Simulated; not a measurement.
**CH₄BClN₂: one molecule under many settings**

How do the results and run time of CH₄BClN₂ respond when the settings are drawn wide?

Computed with an electronic-structure code, Gaussian basis. Level: the settings change from run to run.

## Step 1: The molecule

An earlier PBE0-D4 in a triple-zeta def2 set relaxation fixed the geometry.

SMILES `N=C(Cl)BN`, 9 atoms, charge 0, spin multiplicity 1.

Atoms are counted from 1 here; the program's logs count them from 0.

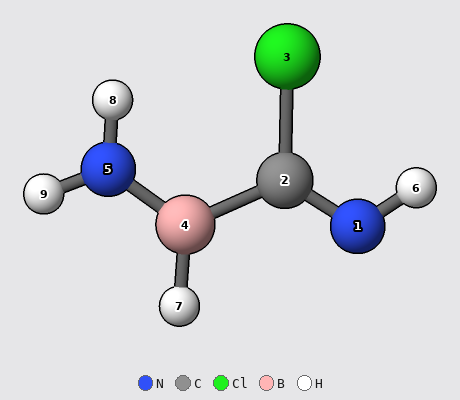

The geometry (nitrogen blue, carbon grey, chlorine green, boron pink, hydrogen white); atoms are numbered from 1 in the order of the file.

## Step 2: PBEsol/aug-cc-pVTZ

File in.yaml:

```yaml
crystal:
  periodic: [false, false, false]
  atoms:
    - {symbol: N, position_ang: [2.087056, 0.211371, 0.227177]}
    - {symbol: C, position_ang: [0.894166, 0.312848, -0.130703]}
    - {symbol: Cl, position_ang: [0.403033, 1.482653, -1.412572]}
    - {symbol: B, position_ang: [-0.279854, -0.549586, 0.484553]}
    - {symbol: N, position_ang: [-1.570604, -0.380752, 0.034575]}
    - {symbol: H, position_ang: [2.725186, 0.835935, -0.264301]}
    - {symbol: H, position_ang: [-0.014706, -1.338423, 1.337230]}
    - {symbol: H, position_ang: [-1.805669, 0.284027, -0.686459]}
    - {symbol: H, position_ang: [-2.350106, -0.904273, 0.393302]}
basis:
  gaussian: {orbitals: aug-cc-pVTZ}
hamiltonian: {xc: {name: PBEsol}}
output: {forces: true}
```

The run is started by

```sh
$ dft run in.yaml --threads 2 --pin off --events-out ev --progress --plain --max-ram 4352MiB
```

What it wrote, shortened:

```text
Functional definition: PBEsol
  name "PBEsol"
  cite "Perdew et al., Phys. Rev. Lett. 100, 136406 (2008) doi:10.1103/PhysRevLett.100.136406"
  cite "Perdew, Burke & Ernzerhof, Phys. Rev. Lett. 77, 3865 (1996) doi:10.1103/PhysRevLett.77.3865"
  parent pbesol
[...]
1442 factors; their error is unknown
[...]
mean field -17235.42747641 eV, -633.3902771658 hartree, gradient 3.4e-5 eV, S^2 0.000000; 0 other end points of the search recorded, 0 dependent functions left out
[...]
reference -17235.42753816 eV, -633.3902794349 hartree; 23, 23 occupied and 303, 303 virtual orbitals, 1442 factors
Total energy: -17235.42753816 eV, -633.3902794349 hartree
Atom 0 at     2.087056     0.211371     0.227177 Å, force     0.397529    -0.310621     0.397989 eV/Å
Atom 1 at     0.894166     0.312848    -0.130703 Å, force    -0.594603    -0.207300     0.080822 eV/Å
Atom 2 at     0.403033     1.482653    -1.412572 Å, force    -0.175876     0.213019    -0.252328 eV/Å
Atom 3 at    -0.279854    -0.549586     0.484553 Å, force     0.263270     0.140549    -0.084613 eV/Å
Atom 4 at    -1.570604    -0.380752     0.034575 Å, force     0.200859    -0.061854     0.106071 eV/Å
Atom 5 at     2.725186     0.835935    -0.264301 Å, force     0.336490     0.266193    -0.195560 eV/Å
Atom 6 at    -0.014706    -1.338423     1.337230 Å, force     0.040482    -0.155937     0.165775 eV/Å
Atom 7 at    -1.805669     0.284027    -0.686459 Å, force    -0.083018     0.372166    -0.392884 eV/Å
Atom 8 at    -2.350106    -0.904273     0.393302 Å, force    -0.385133    -0.256214     0.174729 eV/Å
Dipole moment:    -0.451435    -0.021732    -0.075994 e Å
```

Wall time 8.5 s (2 threads of Arm Neoverse V1, shared host); peak memory 0.5 GiB.

Largest force 0.643 eV/Å, dipole 2.20 D.

## Step 3: wB97M-V/def2-TZVP

This run has density fitting with def2-universal-jkfit.

Changes to in.yaml since step 2:

```diff
@@ -13,4 +13,3 @@
 basis:
-  gaussian: {orbitals: aug-cc-pVTZ}
-hamiltonian: {xc: {name: PBEsol}}
-output: {forces: true}
+  gaussian: {orbitals: def2-TZVP, fitting: {mean_field: def2-universal-jkfit}}
+hamiltonian: {xc: {name: wB97M-V}}
```

The command is unchanged.

What it wrote, shortened:

```text
Functional definition: wB97M-V
  name "wB97M-V"
  cite "Mardirossian & Head-Gordon, J. Chem. Phys. 144, 214110 (2016) doi:10.1063/1.4952647"
  cite "Becke, J. Chem. Phys. 107, 8554 (1997) doi:10.1063/1.475007"
  cite "Vydrov & Van Voorhis, J. Chem. Phys. 133, 244103 (2010) doi:10.1063/1.3521275"
  # Of w^i u^j: cxij and so on, Table III.
[...]
  gx(w, u) = 1 - cx + cx01*u + cx10*w
  gss(w, u) = css00 + css04*u^4 + css10*w + css20*w^2 + css43*w^4*u^3
  gos(w, u) = cos00 + cos10*w + (cos20 + cos21*u)*w^2 + (cos60 + cos61*u)*w^6
[...]
      + integral(e_c_pw_mod_opposite_spin*gos(b97_w_opposite, b97_u_opposite)) + vv10(b, c)
504 factors; integrals over basis functions are off by at most 4.2e-1 eV
504 factors; integrals over basis functions are off by at most 5.5e-7 eV
[...]
mean field -17281.86558610 eV, -635.0968462199 hartree, gradient 3.5e-5 eV, S^2 0.000000; 0 other end points of the search recorded, 0 dependent functions left out
reference -17281.86563179 eV, -635.0968478990 hartree; 23, 23 occupied and 162, 162 virtual orbitals, 504 factors
Total energy: -17281.86563179 eV, -635.0968478990 hartree
```

Wall time 9.5 s (2 threads of Arm Neoverse V1, shared host); peak memory 0.42 GiB.

## Step 4: r2SCAN/def2-TZVPP

Changes to in.yaml since step 3:

```diff
@@ -13,3 +13,4 @@
 basis:
-  gaussian: {orbitals: def2-TZVP, fitting: {mean_field: def2-universal-jkfit}}
-hamiltonian: {xc: {name: wB97M-V}}
+  gaussian: {orbitals: def2-TZVPP}
+hamiltonian: {xc: {name: r2SCAN}}
+output: {forces: true}
```

Same command.

What it wrote, shortened:

```text
Functional definition: r2SCAN
  name "r2SCAN"
  cite "Furness, Kaplan, Ning, Perdew & Sun, J. Phys. Chem. Lett. 11, 8208 (2020) doi:10.1021/acs.jpclett.0c02405"
  cite "Furness, Kaplan, Ning, Perdew & Sun, J. Phys. Chem. Lett. 11, 9248 (2020) doi:10.1021/acs.jpclett.0c03077"
  parent r2scan
[...]
1189 factors; their error is unknown
[...]
mean field -17280.83913356 eV, -635.0591247849 hartree, gradient 3.0e-5 eV, S^2 0.000000; 0 other end points of the search recorded, 0 dependent functions left out
[...]
reference -17280.83914487 eV, -635.0591252006 hartree; 23, 23 occupied and 199, 199 virtual orbitals, 1189 factors
Total energy: -17280.83914487 eV, -635.0591252006 hartree
Atom 0 at     2.087056     0.211371     0.227177 Å, force     0.319344    -0.042279     0.111231 eV/Å
Atom 1 at     0.894166     0.312848    -0.130703 Å, force    -0.203094    -0.226025     0.183682 eV/Å
Atom 2 at     0.403033     1.482653    -1.412572 Å, force    -0.138852     0.242224    -0.273686 eV/Å
Atom 3 at    -0.279854    -0.549586     0.484553 Å, force     0.144779    -0.026711     0.058301 eV/Å
Atom 4 at    -1.570604    -0.380752     0.034575 Å, force    -0.108810     0.005344    -0.028766 eV/Å
Atom 5 at     2.725186     0.835935    -0.264301 Å, force     0.031622     0.012118    -0.005326 eV/Å
Atom 6 at    -0.014706    -1.338423     1.337230 Å, force    -0.009896     0.022790    -0.025315 eV/Å
Atom 7 at    -1.805669     0.284027    -0.686459 Å, force    -0.011471     0.014980    -0.017402 eV/Å
Atom 8 at    -2.350106    -0.904273     0.393302 Å, force    -0.023622    -0.002440    -0.002718 eV/Å
Dipole moment:    -0.450271    -0.020456    -0.077040 e Å
```

Run time: 8 s. Hardware: 2 threads of Arm Neoverse V1, shared host; peak memory 0.27 GiB.

Largest force 0.391 eV/Å, dipole 2.20 D.

## Step 5: revPBE/6-31++G**

This run has D3(BJ) with three-body dispersion.

Changes to in.yaml since step 4:

```diff
@@ -13,4 +13,3 @@
 basis:
-  gaussian: {orbitals: def2-TZVPP}
-hamiltonian: {xc: {name: r2SCAN}}
-output: {forces: true}
+  gaussian: {orbitals: "6-31++G**"}
+hamiltonian: {xc: {name: revPBE}, dispersion: d3bjatm}
```

The command is unchanged.

What it wrote:

```text
Functional definition: revPBE
  name "revPBE"
  cite "Zhang & Yang, Phys. Rev. Lett. 80, 890 (1998) doi:10.1103/PhysRevLett.80.890"
  cite "Perdew, Burke & Ernzerhof, Phys. Rev. Lett. 77, 3865 (1996) doi:10.1103/PhysRevLett.77.3865"
  parameter kappa = 1.245
  parameter beta = 0.06672455060314922
  exchange = pbe_x(kappa = kappa, mu = beta*pi^2/3)
  correlation = pbe_c(beta = beta)
1253 factors; their error is unknown
mean field evaluation 1: about -17255.2938 eV, gradient 1.0e2 eV
mean field evaluation 2: about -17121.6789 eV, gradient 2.1e2 eV
mean field evaluation 4: about -17271.1809 eV, gradient 5.7e1 eV
mean field evaluation 8: about -17278.4427 eV, gradient 2.7e-1 eV
mean field evaluation 16: about -17278.3882 eV, gradient 1.4e-3 eV
mean field -17278.38818575 eV, -634.9690541142 hartree, gradient 1.6e-5 eV, S^2 0.000000; 0 other end points of the search recorded, 0 dependent functions left out
reference -17278.38828291 eV, -634.9690576849 hartree; 23, 23 occupied and 100, 100 virtual orbitals, 1253 factors
Total energy: -17278.88758551 eV, -634.9874067170 hartree
```

Wall time 2.2 s (2 threads of Arm Neoverse V1, shared host).

## Step 6: HSE06/ANO-RCC-VTZP

Set apart from the defaults: charge -1, multiplicity 2, atoms shaken by 0.08 Å, D3(BJ) dispersion, high accuracy.

File in.yaml:

```yaml
crystal:
  periodic: [false, false, false]
  atoms:
    - {symbol: N, position_ang: [2.115434, 0.254138, 0.238510]}
    - {symbol: C, position_ang: [0.839517, 0.322840, -0.045418]}
    - {symbol: Cl, position_ang: [0.305543, 1.409495, -1.537895]}
    - {symbol: B, position_ang: [-0.227615, -0.571181, 0.588727]}
    - {symbol: N, position_ang: [-1.550251, -0.536240, 0.082819]}
    - {symbol: H, position_ang: [2.638112, 0.879606, -0.343065]}
    - {symbol: H, position_ang: [0.023962, -1.319570, 1.564378]}
    - {symbol: H, position_ang: [-1.809248, 0.178899, -0.606006]}
    - {symbol: H, position_ang: [-2.417653, -0.894889, 0.363496]}
basis:
  gaussian: {orbitals: ANO-RCC-VTZP}
total_charge: -1
magnetization: {spin_polarized: true, initial_magnetization: 1}
hamiltonian: {xc: {name: HSE06}, dispersion: d3bj}
accuracy: high
output: {forces: true}
```

Launched as before.

What it wrote:

```text
Functional definition: HSE06
  name "HSE06"
  cite "Heyd, Scuseria & Ernzerhof, J. Chem. Phys. 118, 8207 (2003) doi:10.1063/1.1564060"
  cite "Krukau, Vydrov, Izmaylov & Scuseria, J. Chem. Phys. 125, 224106 (2006) doi:10.1063/1.2404663"
  cite "Heyd & Scuseria, J. Chem. Phys. 120, 7274 (2004) doi:10.1063/1.1668634"
  cite "Ernzerhof & Perdew, J. Chem. Phys. 109, 3313 (1998) doi:10.1063/1.476928"
  cite "Perdew, Burke & Ernzerhof, Phys. Rev. Lett. 77, 3865 (1996) doi:10.1103/PhysRevLett.77.3865"
  parent pbe
  parameter a = 0.25
  parameter omega = 0.11/bohr
  # The whole range is PBE's own exchange, as in plane waves. The composition of these papers is wPBEh.
  exchange = pbe_x - a*pbe_x_sr(omega) + a*exact_x_sr(omega)
  correlation = pbe_c
4014 factors; integrals over basis functions are off by at most 3.6e-9 eV
141 factors; integrals over basis functions are off by at most 1.3e-9 eV
mean field evaluation 1: about -17307.5458 eV, gradient 4.2e1 eV
mean field evaluation 2: about -17272.5201 eV, gradient 8.8e1 eV
mean field evaluation 4: about -17314.6452 eV, gradient 8.4e0 eV
mean field evaluation 8: about -17315.1225 eV, gradient 9.5e-1 eV
mean field evaluation 16: about -17315.1288 eV, gradient 3.5e-3 eV
mean field evaluation 32: about -17315.1288 eV, gradient 1.0e-7 eV
mean field -17315.12884512 eV, -636.3192484423 hartree, gradient 3.6e-8 eV, S^2 0.755438; 2 other end points of the search recorded, 0 dependent functions left out
the calculation of the forces begins
reference -17315.12885152 eV, -636.3192486776 hartree; 24, 23 occupied and 186, 187 virtual orbitals, 4014 factors
Total energy: -17315.25615863 eV, -636.3239271276 hartree
Relativity: scalar
Atom 0 at     2.115434     0.254138     0.238510 Å, force    -0.307974     0.291567    -0.301608 eV/Å
Atom 1 at     0.839517     0.322840    -0.045418 Å, force     0.107425    -1.407089     1.138398 eV/Å
Atom 2 at     0.305543     1.409495    -1.537895 Å, force     0.013392    -0.152383     0.249701 eV/Å
Atom 3 at    -0.227615    -0.571181     0.588727 Å, force     0.498038     0.277262     0.277725 eV/Å
Atom 4 at    -1.550251    -0.536240     0.082819 Å, force    -1.062882     1.368019    -1.743628 eV/Å
Atom 5 at     2.638112     0.879606    -0.343065 Å, force     0.534054     0.407959    -0.230410 eV/Å
Atom 6 at     0.023962    -1.319570     1.564378 Å, force    -0.038027     0.610812    -0.807369 eV/Å
Atom 7 at    -1.809248     0.178899    -0.606006 Å, force     0.832220    -0.371587     0.278452 eV/Å
Atom 8 at    -2.417653    -0.894889     0.363496 Å, force    -0.576246    -1.024560     1.138739 eV/Å
Dipole moment:    -0.582588     0.240183    -0.378860 e Å
```

Wall time 5.8 min (2 threads of Arm Neoverse V1, shared host); peak memory 1.9 GiB.

Largest force 2.458 eV/Å, ⟨S²⟩ 0.755.

[end of part 1 of 2]
